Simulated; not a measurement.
# Formation energy of Be_Al in AlN

Be on an Al site (Be_Al) in AlN (P6₃mc), in a supercell of 72 atoms. The total energies were computed with r²SCAN. Formation energies are given with chemical potentials of the pure elements. For Al that is the Al-rich limit. Other conditions shift all charge states alike, by an amount that depends on the compounds of Be too. The solid line is the lowest formation energy, dotted lines continue each charge state, and the slope is the charge.

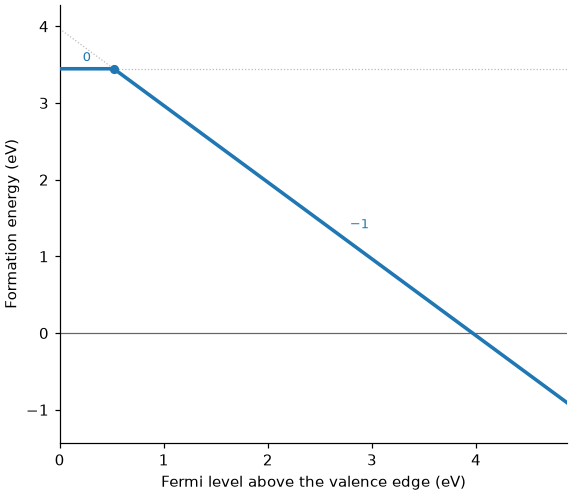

**Which charge state is the lowest with the Fermi level 1.0 eV above the valence edge, and what does the defect cost there?** −1, at 2.97 eV.

**Where is the level ε(0/−1)?** 0.52 eV above the valence edge, which is 4.36 eV below the conduction edge.

**Does it act as a donor or an acceptor when the Fermi level is in the middle of the gap?** As an acceptor: it is negatively charged.

Where a line runs below zero the crystal would take up the defect until the Fermi level has moved. Charge states from +1 to −1 were run. In charge state +1 carriers would sit in a band of the host, so it is left out. The corrections for finite cell size reach 0.37 eV. The gap is 4.88 eV in r²SCAN, as a rule still less than the measured one. Be is taken from the pure element. If one of its compounds is more stable under these conditions, the defect costs more, by the same amount in every charge state.

Measured cost of this study's runs, whether or not they are used above, all on 4 threads of Intel Xeon Platinum 8259CL at 2.50GHz (Skylake/Cascade Lake), shared host:

| run | level | formula | atoms | charge | k-mesh | cutoff | runs | wall time |
| --- | --- | --- | --- | --- | --- | --- | --- | --- |
| relaxation of atoms | r2SCAN | BeAl35N36 | 72 | -1 | 1×1×1 | 500 eV | 1 | 93 s |
| relaxation of atoms | r2SCAN, spin-polarised | BeAl35N36 | 72 | 0 | 1×1×1 | 500 eV | 1 | 4.4 min |
| relaxation of atoms | r2SCAN | BeAl35N36 | 72 | +1 | 1×1×1 | 500 eV | 1 | 2.3 min |
| relaxation of atoms | r2SCAN, spin-polarised | BeAl35N36 | 72 | +1 | 1×1×1 | 500 eV | 1 | 6.4 min |
| relaxation of atoms and bands | r2SCAN | AlN | 8 | 0 | 3×3×1 | 500 eV | 1 | 14 s |
| SCF, from a saved state | r2SCAN | BeAl35N36 | 72 | -1 | 2×2×2 | 500 eV | 1 | 84 s |
| SCF, from a saved state | r2SCAN, spin-polarised | BeAl35N36 | 72 | 0 | 2×2×2 | 500 eV | 3 | 3.5 to 4.2 min each |
| SCF and fields at the nuclei, from a saved state | r2SCAN, spin-polarised | BeAl35N36 | 72 | 0 | 2×2×2 | 500 eV | 1 | 3.4 min |
| SCF, from a saved state | r2SCAN | BeAl35N36 | 72 | +1 | 2×2×2 | 500 eV | 1 | 97 s |
| SCF and fields at the nuclei, from a saved state | r2SCAN, spin-polarised | BeAl35N36 | 72 | +1 | 2×2×2 | 500 eV | 1 | 3.5 min |
| SCF and bands | r2SCAN | AlN | 8 | 0 | 6×6×2 | 500 eV | 1 | 10 s |
| place-levels (post-processing) | r2SCAN | BeAl35N36 | 72 | 0 | – | – | 1 | 1.1 s |

Each time is that of one step. Some steps read the files of earlier runs, which need not all be listed here.
